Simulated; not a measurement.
## Run report: CH6Si, single-point calculation

System: CH6Si.
Method: RKS PBE-D4/def2-TZVPP.

The geometry comes from this level: PBE0-D4/def2-TZVP.

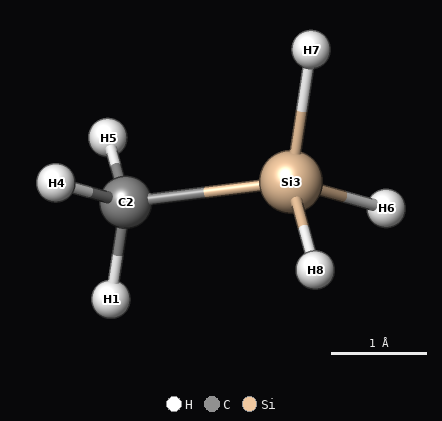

Fig. 1: The input geometry (ball-and-stick view, seen at a tilt; atoms are numbered from 1 in the order of the input).

The input
```yaml
crystal:
  periodic: [false, false, false]
  atoms:
    - {symbol: H, position_ang: [-1.222741, 0.955881, 0.743611]}
    - {symbol: C, position_ang: [-0.556180, 0.785002, 1.591814]}
    - {symbol: Si, position_ang: [1.065085, 0.044437, 1.023975]}
    - {symbol: H, position_ang: [-1.062864, 0.118029, 2.292790]}
    - {symbol: H, position_ang: [-0.391424, 1.741750, 2.092251]}
    - {symbol: H, position_ang: [1.753008, 0.954145, 0.068146]}
    - {symbol: H, position_ang: [1.972055, -0.186324, 2.180944]}
    - {symbol: H, position_ang: [0.838354, -1.259467, 0.343642]}
basis:
  gaussian: {orbitals: def2-TZVPP}
hamiltonian: {xc: pbe, dispersion: d4}
```

Run on 8 threads of Arm Neoverse V2, 23 GiB of memory available, shared host.

Run as:
```bash
dft run in.yaml --threads 8 --pin off --events-out ev --progress --plain --max-ram 19148MiB
```

What the program printed
```
Functional definition: PBE
  name "PBE"
  cite "Perdew, Burke & Ernzerhof, Phys. Rev. Lett. 77, 3865 (1996) doi:10.1103/PhysRevLett.77.3865"
  parent pbe
  parameter kappa = 0.804
  parameter beta = 0.06672455060314922
  exchange = pbe_x(kappa = kappa, mu = beta*pi^2/3)
  correlation = pbe_c(beta = beta)
822 factors; their error is unknown
mean field evaluation 1: about -8998.9622 eV, gradient 6.0e1 eV
mean field evaluation 2: about -8987.2917 eV, gradient 8.1e1 eV
mean field evaluation 4: about -9007.2110 eV, gradient 2.5e0 eV
mean field evaluation 8: about -9007.2272 eV, gradient 1.0e-1 eV
mean field evaluation 16: about -9007.2032 eV, gradient 5.0e-5 eV
mean field -9007.20319682 eV, -331.0086121814 hartree, gradient 5.0e-5 eV, S^2 0.000000; 0 other end points of the search recorded, 0 dependent functions left out
reference -9007.20323559 eV, -331.0086136063 hartree; 13, 13 occupied and 144, 144 virtual orbitals, 822 factors
Total energy: -9007.30509538 eV, -331.0123568844 hartree
```

Results in brief

- outcome: converged
- total energy: −9007.3051 eV
- mean-field energy: −9007.2032 eV
- dispersion energy: −0.1019 eV
- SCF solution under orbital rotations: stable
- peak memory: 0.5 GiB

Timing: the PBE-D4/def2-TZVPP run behind this (8 atoms in its input) took 0.35 s of wall time on 8 threads of Arm Neoverse V2. The machine was shared, so the time is rough. The program was a development build.
